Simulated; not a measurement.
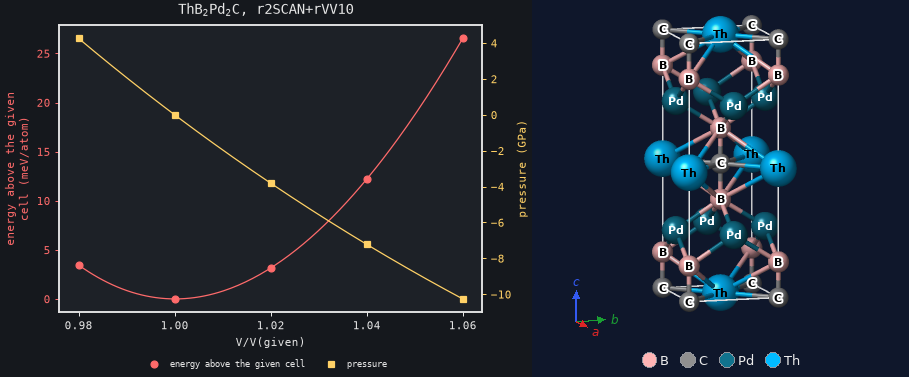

The picture above shows the energy above the given cell and pressure against V/V(given) for ThB₂Pd₂C, space group I4/mmm (No. 139). The conventional cell is drawn beside the plot.

Cell as given: a = 6.014 Å, b = 6.014 Å, c = 6.014 Å, α = 142.91°, β = 142.91°, γ = 53.47°; 6 atoms.

Computed with an electronic-structure code: plane-wave density functional theory, PAW datasets, Gaussian smearing 0.05 eV: equation of state, the given zero-pressure cell scaled in volume with shape and atoms relaxed. Level: r2SCAN with rVV10, no spin polarisation. The state reached is without moments.

| setting | value |
| --- | --- |
| exact exchange fraction | 0 |
| fraction rule | fixed |
| exchange screening | 0 1/Å |
| wave cutoff | 500 eV |
| k mesh | 8×8×8 |

V(given) is 13.10 Å³/atom.

### At which V/V(given) is the energy above the given cell least?

The lowest computed point is at V/V(given) 1.00 (0.00 meV/atom), and no other minimum shows.

### How does the pressure vary with V/V(given)?

It falls from 4.26 GPa at V/V(given) 0.98 to −10.26 GPa at 1.06, and changes sign near 1.00.

Note: no spin-orbit coupling, which matters for these elements.

The computed values:

```
V/V(given)  energy above the given cell (meV/atom)  pressure (GPa)
      0.98                                    3.45            4.26
      1.00                                    0.00            0.00
      1.02                                    3.15           -3.81
      1.04                                   12.20           -7.22
      1.06                                   26.53          -10.26
```

Timing: 5 of the runs behind this (inputs of 6 atoms) took 16 to 18 s of wall time each (median 17 s), on 8 threads of Arm Neoverse V1. Launch command: `dft run input.yaml --threads 8 --pin off --max-ram 12288MiB --backend cpu --events-out ev --progress --plain --runs-dir out`. The hosts were shared, so the times are rough. The program was a development build.
